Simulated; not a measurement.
# Band extrema and thermoelectric coefficients of Ta2O5, part 2 of 4

Aim: where do the bands of Ta2O5 have their extrema, how heavy are electrons and holes, and what Seebeck coefficient follows?

DFT PBEsol, scalar-relativistic, plane waves, PAW; PAW set soft_1.

So far, gap on the ground-state mesh (eV): step 2 (a first look on a coarse mesh) 2.53.

## Step 3: Relaxing the structure, k-mesh 6×6×4

Gaps and masses hang on the geometry, which is therefore relaxed at this level first.

input.yaml

```yaml
crystal:
  lattice:
    - [3.4007806779, 0.0, 0.0]
    - [-0.0080609508, 3.8602487442, 0.0]
    - [-0.6998625593, -0.108290223, 8.1817118196]
  atoms:
    - { symbol: Ta, position: [0.907262, 0.008562, 0.980151] }
    - { symbol: Ta, position: [0.511287, 0.996231, 0.538261] }
    - { symbol: O, position: [0.992122, 0.506614, 0.958132] }
    - { symbol: O, position: [0.493677, 0.493482, 0.54791] }
    - { symbol: O, position: [0.472474, 0.00858, 0.101431] }
    - { symbol: O, position: [0.982889, 0.986187, 0.430121] }
    - { symbol: O, position: [0.580289, 0.000344, 0.773994] }
kpoints:
  mp_grid: { grid: [6, 6, 4] }
hamiltonian:
  xc: pbesol
  pseudopotentials: { kind: paw, paw: { folder: soft_1 }, xc_functional: pbe }
scf:
  occupations: { method: gaussian, width: 0.02 }
output:
  forces: true
  stress: true
  eigenvalues: true
basis:
  ecutwfc: 600.0
relax:
  adjacent_minimum: "off"
  f_tol: 0.005
  max_steps: 80
  cell: { stress_tol: 0.05 }
```

The run is started by

```sh
dft run input.yaml --threads 4 --pin off --max-ram 16384MiB --backend cpu --events-out ev --progress --plain --runs-dir out
```

Numbers of over 12 decimals in the logs are rounded to 6 here.

The log of the run:

```text
[...]
Crystal: 7 atoms, lattice volume = 107.408 Å³
Basis set: ecut = 600 eV, 3593 PW (Γ), exchange–correlation on 60×64×144 points (8 copies of the dense FFT grid, shifted against one another)
Bands: 35, of which v1, the nominal top of the filled ones, is band 28 counted from 1 (27 counted from 0)
Symmetry: 1 space group operations
[...]
k-points: 76 of 144 (time reversal used)
[...]
SCF iter   1: F=—  HF=-22426.171671 eV  |F-HF|=—  |Δ(HF+E_count)|=         —  Δρ=5.91e-2  dr2=3.80e0  ethr=3.10e-3  ⟨swp⟩=5.9  Hψ=10297  notcnv=0
[...]
SCF iter  12: F=-22425.311745 eV  HF=-22425.311745 eV  |F-HF|=7.40e-9  |Δ(HF+E_count)|=   4.82e-8  Δρ=1.76e-6  dr2=6.13e-9  ethr=1.79e-10  ⟨swp⟩=3.3  Hψ=10342  notcnv=0
SCF 1 converged in 12 iterations: F = -22425.311745 eV  dr2 = 6.13e-9
[...]
relax step   1: F+E_penalty+E_count = -22425.31174482 eV  Δ(F+E_penalty+E_count) = +0.000e0 eV  max|allowed force component| = 4.288e-1 eV/Å  Δτ_max = 0.0000 Å  P = -5.435 GPa  Ω = 107.408 Å³  (12 SCF iters, dr2 threshold 1.00e-7 eV, accepted)
Crystal: 7 atoms, lattice volume = 102.554 Å³
Basis set: ecut = 600 eV, 3435 PW (Γ), exchange–correlation on 60×64×144 points (8 copies of the dense FFT grid, shifted against one another)
[...]
iter 1 solved again at ethr=1.44e-4 eV; its pass at ethr=3.10e-3 eV (dr2=8.07e-2 eV) is discarded
[...]
SCF iter   9: F=-22425.380168 eV  HF=-22425.380168 eV  |F-HF|=8.12e-8  |Δ(HF+E_count)|=   1.06e-7  Δρ=7.68e-6  dr2=6.55e-8  ethr=1.25e-9  ⟨swp⟩=5.6  Hψ=9766  notcnv=0
SCF 2 converged in 9 iterations: F = -22425.380168 eV  dr2 = 6.55e-8
relax step   2: F+E_penalty+E_count = -22425.38016782 eV  Δ(F+E_penalty+E_count) = -6.842e-2 eV  max|allowed force component| = 1.215e-1 eV/Å  Δτ_max = 0.0925 Å  P = +0.643 GPa  Ω = 102.554 Å³  energy of the carried Pulay correction = +3.547e-4 eV  (9 SCF iters, dr2 threshold 7.00e-7 eV, accepted)
Crystal: 7 atoms, lattice volume = 101.472 Å³
Basis set: ecut = 600 eV, 3409 PW (Γ), exchange–correlation on 60×64×144 points (8 copies of the dense FFT grid, shifted against one another)
[...]
SCF iter   7: F=-22425.390930 eV  HF=-22425.390930 eV  |F-HF|=1.91e-7  |Δ(HF+E_count)|=   2.29e-6  Δρ=1.24e-5  dr2=2.16e-7  ethr=1.25e-9  ⟨swp⟩=6.7  Hψ=11141  notcnv=0
SCF 3 converged in 7 iterations: F = -22425.390930 eV  dr2 = 2.16e-7
relax step   3: F+E_penalty+E_count = -22425.39093012 eV  Δ(F+E_penalty+E_count) = -1.076e-2 eV  max|allowed force component| = 6.936e-2 eV/Å  Δτ_max = 0.0358 Å  P = +0.420 GPa  Ω = 101.472 Å³  energy of the carried Pulay correction = +4.360e-4 eV  (7 SCF iters, dr2 threshold 7.00e-7 eV, accepted)
[... from here on, the SCF cycles and remarks between the steps are left out ...]
relax step   4: F+E_penalty+E_count = -22425.45170650 eV  Δ(F+E_penalty+E_count) = -6.078e-2 eV  max|allowed force component| = 3.276e-1 eV/Å  Δτ_max = 0.1143 Å  P = +0.155 GPa  Ω = 98.427 Å³  energy of the carried Pulay correction = +6.694e-4 eV  (9 SCF iters, dr2 threshold 7.00e-7 eV, accepted)
relax step   5: F+E_penalty+E_count = -22425.63761610 eV  Δ(F+E_penalty+E_count) = -1.859e-1 eV  max|allowed force component| = 1.039e0 eV/Å  Δτ_max = 0.1243 Å  P = +1.325 GPa  Ω = 95.251 Å³  energy of the carried Pulay correction = +9.204e-4 eV  (9 SCF iters, dr2 threshold 7.00e-7 eV, accepted)
relax step   6: F+E_penalty+E_count = -22426.06219900 eV  Δ(F+E_penalty+E_count) = -4.246e-1 eV  max|allowed force component| = 1.189e0 eV/Å  Δτ_max = 0.1342 Å  P = +0.277 GPa  Ω = 94.524 Å³  energy of the carried Pulay correction = +9.790e-4 eV  (9 SCF iters, dr2 threshold 7.00e-7 eV, accepted)
relax step   7: F+E_penalty+E_count = -22426.04222976 eV  Δ(F+E_penalty+E_count) = +1.997e-2 eV  max|allowed force component| = 1.968e0 eV/Å  Δτ_max = 0.1223 Å  P = +10.757 GPa  Ω = 90.505 Å³  energy of the carried Pulay correction = +1.311e-3 eV  (9 SCF iters, dr2 threshold 7.00e-7 eV, rejected (line search))
relax step   8: F+E_penalty+E_count = -22426.24583405 eV  Δ(F+E_penalty+E_count) = -1.836e-1 eV  max|allowed force component| = 6.249e-1 eV/Å  Δτ_max = 0.0720 Å  P = -0.898 GPa  Ω = 94.876 Å³  energy of the carried Pulay correction = +9.505e-4 eV  (13 SCF iters, accepted)
relax step   9: F+E_penalty+E_count = -22426.36597166 eV  Δ(F+E_penalty+E_count) = -1.201e-1 eV  max|allowed force component| = 4.495e-1 eV/Å  Δτ_max = 0.0955 Å  P = +1.292 GPa  Ω = 94.123 Å³  energy of the carried Pulay correction = +1.011e-3 eV  (7 SCF iters, dr2 threshold 7.00e-7 eV, accepted)
relax step  10: F+E_penalty+E_count = -22426.43372056 eV  Δ(F+E_penalty+E_count) = -6.775e-2 eV  max|allowed force component| = 4.090e-1 eV/Å  Δτ_max = 0.1500 Å  P = -0.634 GPa  Ω = 95.648 Å³  energy of the carried Pulay correction = +8.886e-4 eV  (8 SCF iters, dr2 threshold 7.00e-7 eV, accepted)
relax step  11: F+E_penalty+E_count = -22426.41630769 eV  Δ(F+E_penalty+E_count) = +1.741e-2 eV  max|allowed force component| = 5.879e-1 eV/Å  Δτ_max = 0.1074 Å  P = -1.448 GPa  Ω = 96.662 Å³  energy of the carried Pulay correction = +8.080e-4 eV  (8 SCF iters, dr2 threshold 7.00e-7 eV, rejected (line search))
relax step  12: F+E_penalty+E_count = -22426.46213302 eV  Δ(F+E_penalty+E_count) = -2.841e-2 eV  max|allowed force component| = 9.763e-2 eV/Å  Δτ_max = 0.0572 Å  P = -0.204 GPa  Ω = 95.797 Å³  energy of the carried Pulay correction = +8.767e-4 eV  (13 SCF iters, accepted)
relax step  13: F+E_penalty+E_count = -22426.48218314 eV  Δ(F+E_penalty+E_count) = -2.005e-2 eV  max|allowed force component| = 6.273e-2 eV/Å  Δτ_max = 0.1000 Å  P = -0.041 GPa  Ω = 96.127 Å³  energy of the carried Pulay correction = +8.504e-4 eV  (7 SCF iters, dr2 threshold 5.96e-7 eV, accepted)
relax step  14: F+E_penalty+E_count = -22426.49119322 eV  Δ(F+E_penalty+E_count) = -9.010e-3 eV  max|allowed force component| = 2.418e-2 eV/Å  Δτ_max = 0.0921 Å  P = -0.038 GPa  Ω = 96.297 Å³  energy of the carried Pulay correction = +8.369e-4 eV  (7 SCF iters, dr2 threshold 5.42e-7 eV, accepted)
relax step  15: F+E_penalty+E_count = -22426.48355021 eV  Δ(F+E_penalty+E_count) = +7.643e-3 eV  max|allowed force component| = 5.082e-1 eV/Å  Δτ_max = 0.0257 Å  P = -0.543 GPa  Ω = 96.564 Å³  energy of the carried Pulay correction = +8.157e-4 eV  (8 SCF iters, dr2 threshold 8.42e-8 eV, rejected (line search))
relax step  16: F+E_penalty+E_count = -22426.49202081 eV  Δ(F+E_penalty+E_count) = -8.276e-4 eV  max|allowed force component| = 1.414e-2 eV/Å  Δτ_max = 0.0193 Å  P = +0.036 GPa  Ω = 96.278 Å³  energy of the carried Pulay correction = +8.384e-4 eV  (11 SCF iters, accepted)
relax step  17: F+E_penalty+E_count = -22426.49225737 eV  Δ(F+E_penalty+E_count) = -2.366e-4 eV  max|allowed force component| = 1.183e-2 eV/Å  Δτ_max = 0.0171 Å  P = -0.077 GPa  Ω = 96.334 Å³  energy of the carried Pulay correction = +8.340e-4 eV  (7 SCF iters, dr2 threshold 8.76e-8 eV, accepted)
relax step  18: F+E_penalty+E_count = -22426.45435236 eV  Δ(F+E_penalty+E_count) = +3.791e-2 eV  max|allowed force component| = 6.465e-1 eV/Å  Δτ_max = 0.1467 Å  P = +1.015 GPa  Ω = 96.477 Å³  energy of the carried Pulay correction = +8.226e-4 eV  (8 SCF iters, dr2 threshold 2.70e-7 eV, rejected (line search))
relax step  19: F+E_penalty+E_count = -22426.47223289 eV  Δ(F+E_penalty+E_count) = +2.002e-2 eV  max|allowed force component| = 1.223e-1 eV/Å  Δτ_max = 0.0345 Å  P = +2.570 GPa  Ω = 95.421 Å³  energy of the carried Pulay correction = +9.068e-4 eV  (13 SCF iters, rejected (line search))
relax step  20: F+E_penalty+E_count = -22426.49286695 eV  Δ(F+E_penalty+E_count) = -6.096e-4 eV  max|allowed force component| = 4.998e-3 eV/Å  Δτ_max = 0.0245 Å  P = +0.012 GPa  Ω = 96.341 Å³  energy of the carried Pulay correction = +8.334e-4 eV  (12 SCF iters, accepted)
relax step  21: F+E_penalty+E_count = -22426.49284038 eV  Δ(F+E_penalty+E_count) = +2.656e-5 eV  max|allowed force component| = 1.076e-2 eV/Å  Δτ_max = 0.0205 Å  P = +0.063 GPa  Ω = 96.356 Å³  energy of the carried Pulay correction = +8.322e-4 eV  (7 SCF iters, dr2 threshold 1.28e-8 eV, rejected (line search))
relax step  22: F+E_penalty+E_count = -22426.49295849 eV  Δ(F+E_penalty+E_count) = -9.155e-5 eV  max|allowed force component| = 2.985e-3 eV/Å  Δτ_max = 0.0102 Å  P = +0.007 GPa  Ω = 96.354 Å³  energy of the carried Pulay correction = +8.323e-4 eV  (10 SCF iters, accepted)
relax step  23: F+E_penalty+E_count = -22426.49296597 eV  Δ(F+E_penalty+E_count) = -7.472e-6 eV  max|allowed force component| = 1.636e-2 eV/Å  Δτ_max = 0.0106 Å  P = -0.017 GPa  Ω = 96.381 Å³  energy of the carried Pulay correction = +8.302e-4 eV  (9 SCF iters, accepted)
relax step  24: F+E_penalty+E_count = -22426.49298464 eV  Δ(F+E_penalty+E_count) = -1.868e-5 eV  max|allowed force component| = 1.667e-3 eV/Å  Δτ_max = 0.0029 Å  P = +0.001 GPa  Ω = 96.367 Å³  energy of the carried Pulay correction = +8.313e-4 eV  (6 SCF iters, dr2 threshold 1.67e-8 eV, accepted)
Basis set: ecut = 600 eV, 3217 PW (Γ), exchange–correlation on 64×64×120 points (8 copies of the dense FFT grid, shifted against one another)
[...]
SCF iter   6: F=-22426.493065 eV  HF=-22426.493065 eV  |F-HF|=2.18e-11  |Δ(HF+E_count)|=  5.64e-10  Δρ=2.37e-7  dr2=4.95e-11  ethr=1.00e-12  ⟨swp⟩=4.6  Hψ=8850  notcnv=0
SCF 25 converged in 6 iterations: F = -22426.493065 eV  dr2 = 4.95e-11
relax step  25: F+E_penalty+E_count = -22426.49306502 eV  Δ(F+E_penalty+E_count) = -8.038e-5 eV  max|allowed force component| = 1.566e-3 eV/Å  Δτ_max = 0.0000 Å  P = +0.002 GPa  Ω = 96.367 Å³  stress off target by 8.90e-3 GPa  SCF on the basis re-selected at this cell (its energy is not comparable with the rows above)  (6 SCF iters)
basis re-selected at this cell: Δ(F+E_penalty+E_count) = -8.038e-5 eV, ΔP = +0.000 GPa vs the last step (what re-selecting the basis moved, of the pressure what is left beyond the Pulay correction that the steps carried, after the strain that the cell walked since its last selection, with what the two solves' SCF thresholds leave and, on support functions, any second-order correction that the steps lacked; it is no measure of the basis error at this ecutwfc). The dense FFT grid was sized anew with the basis: this SCF ran on 32×32×60 points, the steps before it on 30×32×72, so part of this shift can come from that change (see relax.cell in the input reference). [rest of the remark cut]
SCF converged after 6 iterations
Free energy (F): -22426.493065 eV
[...]
Internal energy: -22426.493065 eV  (E = F + TS)
E sigma→0 (E₀):  -22426.493065 eV
Fermi energy:    8.047629 eV
[...]
--- Forces (eV/Å), atoms counted from 1 ---
  atom   1  Ta     0.00043172    -0.00035275     0.00072660
  atom   2  Ta     0.00016667     0.00005588    -0.00156578
  atom   3  O      0.00006532     0.00027599    -0.00049552
  atom   4  O     -0.00016116     0.00010369     0.00030587
  atom   5  O     -0.00040767    -0.00015206     0.00078133
  atom   6  O      0.00016868     0.00012992     0.00061966
  atom   7  O     -0.00026330    -0.00006025    -0.00037273
  max |Σ_I F_I| component: 5.82e-7 eV/Å
--- Stress (GPa, compression-positive) ---
        0.008823       0.000708      -0.000546
        0.000708      -0.001271       0.000093
       -0.000546       0.000093      -0.003044
  P = ⅓ Tr σ = 0.0015 GPa (0.015 kbar)
--- Band table (eV; the first three rows and the last of 76) ---
  k-point 0: bands = [... 24 lower, 6.0150, 6.1224, 6.2873, 6.3405, 9.2351, 9.6082, 9.8304, 11.2862, ... 3 higher]
  k-point 1: bands = [... 24 lower, 6.0118, 6.0181, 6.2327, 6.2618, 9.1948, 9.6547, 9.7860, 11.2150, ... 3 higher]
  k-point 2: bands = [... 24 lower, 6.0159, 6.0221, 6.1278, 6.1766, 9.1596, 9.6973, 9.7480, 11.1370, ... 3 higher]
  k-point 75: bands = [... 24 lower, 4.9804, 6.3132, 6.8194, 6.9355, 10.2058, 12.0008, 12.5711, 13.1737, ... 3 higher]
--- Relaxed structure (24 steps of the walk, 18 accepted, 1 SCFs on fresh bases) ---
  F+E_penalty+E_count = -22426.49306502 eV   max|allowed force component| = 1.566e-3 eV/Å   (the final SCF, on the basis selected at the relaxed cell)
  cell:  # Å, volume = 96.3675 Å³
    - [3.828598, 0.00496459, -0.274924]
    - [-0.00343968, 3.865157, 0.022361]
    - [-1.449484, -0.063437, 6.615863]
  atoms:
    - { symbol: Ta, position: [0.851888, 0.016924, 1.053819] }
    - { symbol: Ta, position: [0.559526, 0.983098, 0.469050] }
    - { symbol: O, position: [0.855200, 0.505081, 1.060526] }
    - { symbol: O, position: [0.556239, 0.494912, 0.462335] }
    - { symbol: O, position: [0.390828, 0.000904273, 0.131693] }
    - { symbol: O, position: [1.020589, 0.999084, 0.391146] }
    - { symbol: O, position: [0.705731, -4.1923679041464684e-6, 0.761430] }
```

Elapsed: 6.7 min, on 4 threads of Arm Neoverse V1, shared host; peak memory 0.8 GiB.

The steps of the relaxation (22 of 25):

| step | energy less that of the first step (eV) | largest force component (eV/Å) | pressure (GPa) | volume (Å³) |
| --- | --- | --- | --- | --- |
| 1 | 0.0000 | 0.4288 | -5.44 | 107.41 |
| 2 | -0.0684 | 0.1215 | 0.64 | 102.55 |
| 3 | -0.0792 | 0.0694 | 0.42 | 101.47 |
| 4 | -0.1400 | 0.3276 | 0.15 | 98.43 |
| 6 | -0.7505 | 1.1888 | 0.28 | 94.52 |
| 7 | -0.7305 | 1.9684 | 10.76 | 90.51 |
| 8 | -0.9341 | 0.6249 | -0.90 | 94.88 |
| 9 | -1.0542 | 0.4495 | 1.29 | 94.12 |
| 10 | -1.1220 | 0.4090 | -0.63 | 95.65 |
| 11 | -1.1046 | 0.5879 | -1.45 | 96.66 |
| 12 | -1.1504 | 0.0976 | -0.20 | 95.80 |
| 14 | -1.1794 | 0.0242 | -0.04 | 96.30 |
| 15 | -1.1718 | 0.5082 | -0.54 | 96.56 |
| 16 | -1.1803 | 0.0141 | 0.04 | 96.28 |
| 17 | -1.1805 | 0.0118 | -0.08 | 96.33 |
| 18 | -1.1426 | 0.6465 | 1.01 | 96.48 |
| 19 | -1.1605 | 0.1223 | 2.57 | 95.42 |
| 20 | -1.1811 | 0.0050 | 0.01 | 96.34 |
| 22 | -1.1812 | 0.0030 | 0.01 | 96.35 |
| 23 | -1.1812 | 0.0164 | -0.02 | 96.38 |
| 24 | -1.1812 | 0.0017 | 0.00 | 96.37 |
| 25* | -1.1813 | 0.0016 | 0.00 | 96.37 |

Relaxation steps marked * repeat the geometry before them on a plane-wave basis chosen anew for their cell, so energy and pressure can jump there. Other such steps can lie between the rows shown. Relaxation steps 7, 11, 15, 18, 19, 21 were tried and not accepted.

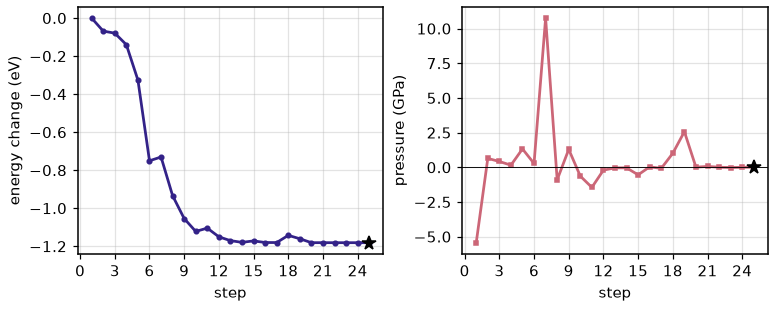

Energy and pressure along the relaxation. Stars mark steps on a basis chosen anew.

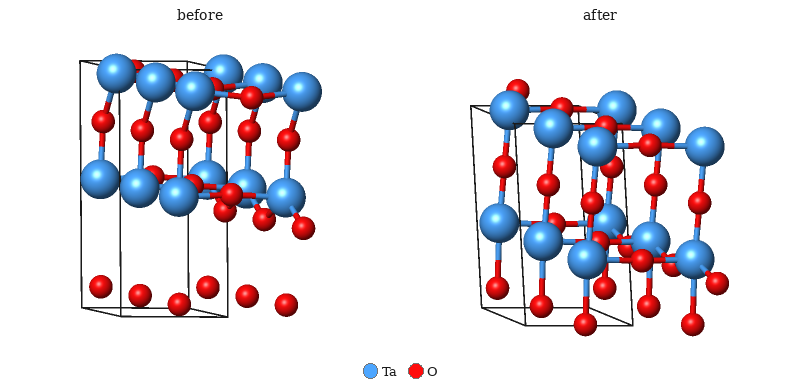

The structure before and after the relaxation, drawn at the same scale. Bonds to atoms that aren't drawn are left out.

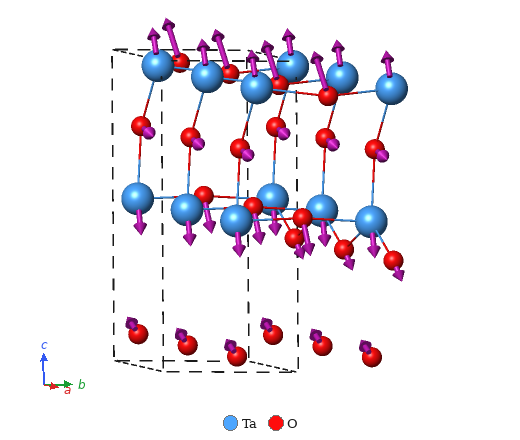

Displacements in the relaxation, exaggerated, measured against the changing cell; the longest in the cell stands for 0.98 Å. Bonds to atoms that aren't drawn are left out. 3×1×1 cells are drawn. Some periodic images of atoms are drawn too.

```
     cell as run  before   after   change
           a (Å)   3.401   3.838  +12.9 %
           b (Å)   3.860   3.865   +0.1 %
           c (Å)   8.212   6.773  -17.5 %
           α (°)   90.75   90.20   -0.6 %
           β (°)   94.89  106.47  +12.2 %
           γ (°)   90.12   90.00   -0.1 %
volume (Å³/atom)   15.34   13.77  -10.3 %
```

The atoms that moved most (Å, as changes of fractional coordinates times the final cell):

```
atom      dx      dy      dz  length
  O3  -0.673  -0.013   0.715   0.982
  O4   0.364   0.011  -0.583   0.687
 Ta1  -0.319   0.027   0.503   0.596
 Ta2   0.285  -0.046  -0.471   0.553
  O7   0.498   0.000  -0.118   0.512
  O5  -0.356  -0.032   0.222   0.421
  O6   0.201   0.053  -0.268   0.339
```

Numbers from this step:

```yaml
free_energy: -22426.4931 eV
pressure: 0.001503 GPa
energy_per_atom: -3203.7847 eV
volume_per_atom: 13.77 Å³/atom
vbm_k: -0.5, -0.5, 0
cbm_k: 0, 0, -0.5
gap_on_the_ground_state_mesh: 2.224 eV
direct_gap_on_the_ground_state_mesh: 2.895 eV
```

The relaxation ends with a largest force component of 0.0016 eV/Å and a pressure of 0.00 GPa.

## Step 4: Relaxation, k-mesh 6×6×6

This relaxation starts from the cell in which the run before ended, with a plane-wave basis chosen for that cell.

input.yaml, the sections that differ from step 3:

```yaml
crystal:
  lattice:
    - [3.8285977581, 0.0049645907, -0.2749239383]
    - [-0.0034396758, 3.8651568242, 0.0223612381]
    - [-1.4494843227, -0.0634369509, 6.6158634937]
  atoms:
    - { symbol: Ta, position: [0.8518878955, 0.0169240413, 1.0538192534] }
    - { symbol: Ta, position: [0.559525857, 0.9830984408, 0.4690498782] }
    - { symbol: O, position: [0.8552001712, 0.5050814003, 1.0605263501] }
    - { symbol: O, position: [0.5562392175, 0.4949116267, 0.4623351601] }
    - { symbol: O, position: [0.3908275644, 0.0009042732, 0.131693137] }
    - { symbol: O, position: [1.0205887101, 0.99908441, 0.3911460111] }
    - { symbol: O, position: [0.7057305843, -4.1924e-06, 0.7614302101] }
kpoints:
  mp_grid: { grid: [6, 6, 6] }
# hamiltonian, scf, output, basis, relax: as in step 3
```

The log of the run:

```text
[...]
Crystal: 7 atoms, lattice volume = 96.367 Å³
Basis set: ecut = 600 eV, 3217 PW (Γ), exchange–correlation on 64×64×120 points (8 copies of the dense FFT grid, shifted against one another)
Bands: 35, of which v1, the nominal top of the filled ones, is band 28 counted from 1 (27 counted from 0)
Symmetry: 1 space group operations
[...]
k-points: 112 of 216 (time reversal used)
[...]
atoms:
    - { symbol: Ta, position: [0.851888, 0.016924, 1.0538192534] }
    - { symbol: Ta, position: [0.559526, 0.9830984408, 0.4690498782] }
    - { symbol: O, position: [0.8552001712, 0.5050814003, 1.060526] }
    - { symbol: O, position: [0.556239, 0.494912, 0.462335] }
    - { symbol: O, position: [0.3908275644, 0.000904273, 0.131693137] }
    - { symbol: O, position: [1.0205887101, 0.999084, 0.3911460111] }
    - { symbol: O, position: [0.705731, -4.192399999998486e-6, 0.761430] }
[key lines of the parts left out:]
SCF converged after 7 iterations
Free energy (F): -22426.493084 eV
Fermi energy:    8.047629 eV
P = ⅓ Tr σ = 0.0014 GPa (0.014 kbar)
```

Wall time 42 s (4 threads); peak memory 0.78 GiB; 2.7 min of CPU time.

Little changed from the start: no atom moved by 0.005 Å and no cell edge by 0.1 %.

Numbers from this step:

```
pressure : 0.001425 GPa
```

## Step 5: Tighter thresholds

The runs that follow take small differences, which need a base closer to rest than an ordinary relaxation gives.

Edit input.yaml of step 4 so:

```diff
@@ -19,3 +19,3 @@
 scf:
-  occupations: { method: gaussian, width: 0.02 }
+  occupations: { method: fixed }
 output:
@@ -28,4 +28,4 @@
   adjacent_minimum: "off"
-  f_tol: 0.005
-  max_steps: 80
-  cell: { stress_tol: 0.05 }
+  f_tol: 0.001
+  max_steps: 60
+  cell: { stress_tol: 0.01 }
```

The log of the run:

```text
[...]
Crystal: 7 atoms, lattice volume = 96.367 Å³
Basis set: ecut = 600 eV, 3217 PW (Γ), exchange–correlation on 64×64×120 points (8 copies of the dense FFT grid, shifted against one another)
Bands: 35, of which v1, the nominal top of the filled ones, is band 28 counted from 1 (27 counted from 0)
Symmetry: 1 space group operations
[...]
k-points: 112 of 216 (time reversal used)
[...]
- [-1.449509, -0.063451, 6.615720]
  atoms:
    - { symbol: Ta, position: [0.851892, 0.016917, 1.053825] }
    - { symbol: Ta, position: [0.559525, 0.983105, 0.469042] }
    - { symbol: O, position: [0.855204, 0.505075, 1.060523] }
    - { symbol: O, position: [0.556234, 0.494919, 0.462332] }
    - { symbol: O, position: [0.390825, 0.000896632, 0.131691] }
    - { symbol: O, position: [1.020599, 0.999094, 0.391158] }
    - { symbol: O, position: [0.705722, -6.692254933911637e-6, 0.761428] }
[key lines of the parts left out:]
SCF converged after 8 iterations
Free energy (F): -22426.493084 eV
Fermi energy:    6.935442 eV
P = ⅓ Tr σ = 0.0005 GPa (0.005 kbar)
```

Elapsed: 61 s, on 4 threads; peak memory 0.78 GiB.

Little changed from the start: no atom moved by 0.005 Å and no cell edge by 0.1 %.

Numbers from this step:

| Item | Value |
| --- | --- |
| pressure | 5.19e-4 GPa |
| direct gap on the ground-state mesh | 2.894 eV |

(Continued in part 3 of 4.)

[Launcher and loader lines and one remark on files are left out of these logs.]

[Logs are printed without paths, hosts, clocks, repeated set-up lines and the standing remarks that a program may print on its own settings, such as how far it seeks lower states.]

[Hosts, paths, dates, database ids (printed as entryN), source tags and the programs' standing remarks are cut or masked in the printed files.]
